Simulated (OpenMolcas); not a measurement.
# Multiconfigurational calculation, with input and output: V⁴⁺

System: V⁴⁺, among 4 point charges of −3 e at 1.79 Å, tetrahedron (Td), whose field is part of the energies.
Method: state-averaged CASSCF, active space 1 electron in the shell 3d, basis ANO-RCC-VDZP, DKH2 scalar Hamiltonian, spin-orbit coupling by RASSI with atomic mean-field integrals (OpenMolcas).

## Key numbers

- outcome: converged
- energy of the lowest spin-free term: −958.89676 hartree
- energy of the lowest spin-orbit level: −958.89687 hartree
- largest spread among components of a term: 0.0 cm⁻¹
- hardware: 1 CPU thread, shared host
- wall time: 1.6 s

## Notes

Caveats: point charges lack covalency, field too small at true ligand charges.

## Input
```
&GATEWAY
Coord
1

V 0.0 0.0 0.0
Basis=ANO-RCC-VDZP
Group=NoSym
NoMove
AngMom=0.0 0.0 0.0
AMFI
XField
4 Angstrom 0
1.033457 1.033457 1.033457 -3.000000
1.033457 -1.033457 -1.033457 -3.000000
-1.033457 1.033457 -1.033457 -3.000000
-1.033457 -1.033457 1.033457 -3.000000
&SEWARD
&RASSCF
FileOrb=start.orb
Symmetry=1
Spin=2
nActEl=1 0 0
Inactive=9
Ras2=5
CIRoot=5 5 1
SDav=5
CIMx=300
Iter=120 100
PrWF=0.3
OrbListing=Nothing
MaxOrb=0
>>> COPY $Project.JobIph JOB001
&RASSI
NrOfJobIphs=1 5
1 2 3 4 5
IphNames
JOB001
EJob
SpinOrbit
DIPRint=1.0
SOCoupling=1000.0
Subsets=2
Property=9
'ANGMOM' 1 'ANGMOM' 2 'ANGMOM' 3 'MLTPL  1' 1 'MLTPL  1' 2 'MLTPL  1' 3
'AMFI' 1 'AMFI' 2 'AMFI' 3
SOProperty=3
'ANGMOM' 1 'ANGMOM' 2 'ANGMOM' 3
```

The file start.orb holds starting orbitals from an earlier step. A driver script formed the levels outside the program, from RASSI's spin-orbit matrix and the active-space energies, averaged over the components of each term or state.

Launched with:
```bash
OMP_NUM_THREADS=1 MOLCAS_MEM=1689 MOLCAS_PROJECT=a pymolcas a.inp > a.log  # once for each step of the input, in one work folder
```

## The program's output (extracts)
```
--- SEWARD ---
Basis set label: V.ANO-RCC...5S4P2D1F.

      Electronic valence basis set:
      ------------------
      Associated Effective Charge  23.000000 au
      Associated Actual Charge     23.000000 au
      Nuclear Model: Point charge

      Shell  nPrim  nBasis  Cartesian Spherical Contaminant
         s      21       5        X
         p      15       4        X
         d      10       2                 X
         f       6       1                 X
                  Relativistic Douglas-Kroll-Hess integrals:
                    - DKH order of Hamiltonian: 2
                    - DKH order of Properties : 0
                  Atomic mean-field integrals
--- RASSCF ---
Wave function specifications:
      -----------------------------

      Number of closed shell electrons          18
      Number of electrons in active shells       1
      Max number of holes in RAS1 space          0
      Max nr of electrons in RAS3 space          0
      Number of inactive orbitals                9
      Number of active orbitals                  5
      Number of secondary orbitals              20
      Spin quantum number                      0.5
      State symmetry                             1
Orbital specifications:
      -----------------------

      Symmetry species                           1
                                                 a
      Frozen orbitals                            0
      Inactive orbitals                          9
      Active orbitals                            5
      RAS1 orbitals                              0
      RAS2 orbitals                              5
      RAS3 orbitals                              0
      Secondary orbitals                        20
      Deleted orbitals                           0
      Number of basis functions                 34
      Number of CSFs                             5
      Number of root(s) required                 5
      Iter CI   SX   CI       RASSCF       Energy    max ROT     max BLB   max BLB  Level Ln srch  Step   QN
          iter iter root      energy       change     param      element    value   shift minimum  type update
 Nr of preliminary CI iterations:   1
        1   1    8    0  -958.61829565    0.00E+00  -2.19E-01*   7  20 1 -5.31E-01*  0.78   0.00    SX    NO
        2   1    7    0  -958.87302980   -2.55E-01* -6.41E-02    9  19 1  5.31E-02*  0.88   0.00    SX    NO
        3   1    7    0  -958.88487338   -1.18E-02*  2.28E-02    7  17 1  1.24E-02*  0.90   0.00    SX    NO
        4   1    6    0  -958.88619998   -1.33E-03* -9.03E-03    9  22 1  6.23E-03*  0.91   0.00    SX    NO
        5   1    6    0  -958.88639944   -1.99E-04*  5.99E-03    9  10 1  3.22E-03*  0.91   1.68    LS   YES
        6   1    6    0  -958.88643858   -3.91E-05*  1.30E-03    9  10 1  1.37E-03*  0.91   1.03    QN   YES
        7   1    6    0  -958.88644217   -3.58E-06*  1.02E-03    8  13 1  6.54E-04*  0.91   1.79    LS   YES
        8   1    4    0  -958.88644303   -8.63E-07*  2.44E-04    7  20 1 -2.60E-04*  0.91   1.00    QN   YES
        9   1    4    0  -958.88644312   -9.00E-08*  9.54E-05    9  10 1  4.82E-05   0.91   1.34    QN   YES
       10   1    4    0  -958.88644313   -9.83E-09  -1.03E-05    9  22 1  1.13E-05   0.91   1.08    QN   YES
      Convergence after 10 iterations
       11   1    4    0  -958.88644313   -3.03E-10  -1.03E-05    9  22 1  3.38E-06   0.91   1.08    QN   YES
      Natural orbitals and occupation numbers for root  1
      sym 1:   0.000000  -0.000000   1.000000   0.000000  -0.000000
      Natural orbitals and occupation numbers for root  2
      sym 1:   0.000000   0.000000   0.000000   0.000000   1.000000
      Natural orbitals and occupation numbers for root  3
      sym 1:   0.000000   1.000000   0.000000   0.000000   0.000000
::    RASSCF root number  1 Total energy:   -958.89676355
::    RASSCF root number  2 Total energy:   -958.89676355
::    RASSCF root number  3 Total energy:   -958.87956285
::    RASSCF root number  4 Total energy:   -958.87956285
::    RASSCF root number  5 Total energy:   -958.87956285
--- RASSI ---
SPIN-FREE ENERGIES:
  (Shifted by EMIN (a.u.) =       -958.8967635452)

 SF State       Relative EMIN(au)   Rel lowest level(eV)    D:o, cm**(-1)      L_eff

     1             0.0000000000        0.0000000000              0.0000         2.0
     2             0.0000000000        0.0000000000              0.0000         2.0
     3             0.0172006946        0.4680547450           3775.1161         2.0
     4             0.0172006946        0.4680547450           3775.1161         2.0
     5             0.0172006946        0.4680547450           3775.1161         2.0
     Dipole printing threshold changed to   1.00000000E+00

++ Dipole transition strengths (spin-free states):
   -----------------------------------------------
     for osc. strength at least  1.00000000E+00

  ( Max oscillator strength is only    1.0056361372024969E-007 )
--
Eigenvalues of complex Hamiltonian:
   -----------------------------------
  (Shifted by EMIN (a.u.) =       -958.8967635452)

 SO State       Relative EMIN(au)   Rel lowest level(eV)    D:o, cm**(-1)     J-value

     1            -0.0001037713        0.0000000000              0.0000         1.3
     2            -0.0001037713        0.0000000000              0.0000         1.8
     3            -0.0001037713        0.0000000000              0.0000         1.5
     4            -0.0001037713        0.0000000000              0.0000         1.7
     5             0.0167885559        0.4596636408           3707.4373         1.1
     6             0.0167885559        0.4596636408           3707.4373         1.1
     7             0.0167885559        0.4596636408           3707.4373         2.0
     8             0.0167885559        0.4596636408           3707.4373         2.0
     9             0.0182325146        0.4989557582           4024.3496         2.0
    10             0.0182325146        0.4989557582           4024.3496         2.0
Weights of the five most important spin-orbit-free states for each spin-orbit state.

 SO State  Total energy (au)           Spin-free states, spin, and weights
 -------------------------------------------------------------------------------------------------------
    1        -0.000104       2 0.5  0.6676    1 0.5  0.3263    5 0.5  0.0025    4 0.5  0.0023    3 0.5  0.0013
    2        -0.000104       1 0.5  0.6444    2 0.5  0.3494    3 0.5  0.0027    4 0.5  0.0018    5 0.5  0.0017
    3        -0.000104       2 0.5  0.7784    1 0.5  0.2154    3 0.5  0.0037    5 0.5  0.0021    4 0.5  0.0003
    4        -0.000104       1 0.5  0.8016    2 0.5  0.1923    4 0.5  0.0039    5 0.5  0.0018    3 0.5  0.0005
    5         0.016789       5 0.5  0.6586    3 0.5  0.1711    4 0.5  0.1641    2 0.5  0.0058    1 0.5  0.0004
    6         0.016789       5 0.5  0.6586    3 0.5  0.1711    4 0.5  0.1642    2 0.5  0.0058    1 0.5  0.0004
    7         0.016789       4 0.5  0.4984    3 0.5  0.4915    1 0.5  0.0058    5 0.5  0.0040    2 0.5  0.0004
    8         0.016789       4 0.5  0.4984    3 0.5  0.4915    1 0.5  0.0058    5 0.5  0.0040    2 0.5  0.0004
    9         0.018233       4 0.5  0.3333    3 0.5  0.3333    5 0.5  0.3333    2 0.5  0.0000    1 0.5  0.0000
   10         0.018233       4 0.5  0.3333    3 0.5  0.3333    5 0.5  0.3333    2 0.5  0.0000    1 0.5  0.0000
 -------------------------------------------------------------------------------------------------------
```

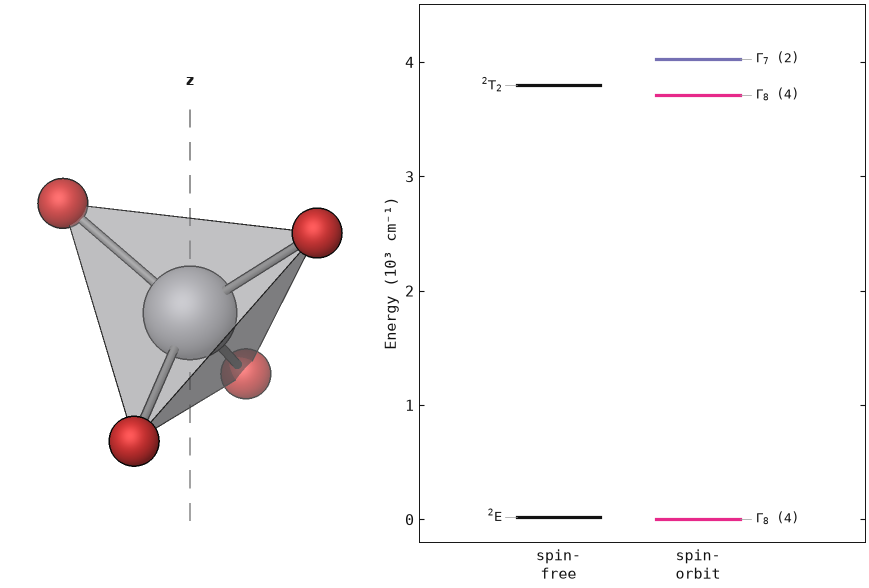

Figure 1. V⁴⁺ (3d) among 4 point charges of −3 e at 1.79 Å, arranged as: tetrahedron (Td), with its levels. Labels give the representation in O, Td, D4 or D3 as the site allows (double group for half-integer spin) where it could be assigned and, in brackets, the degeneracy; spin-free states, where drawn, share the zero of the spin-orbit levels. The ground level is Γ₈, 4-fold degenerate, 100 % from states of spin multiplicity 2. The next level lies at 3,710 cm⁻¹ (Γ₈). The lowest spin-free state is ²E, from the free-ion D term; of the same spin there follows at 3,780 cm⁻¹ (²T₂) above it. A ligand-field fit to the spin-free states gives |10Dq| = 3,780 cm⁻¹.
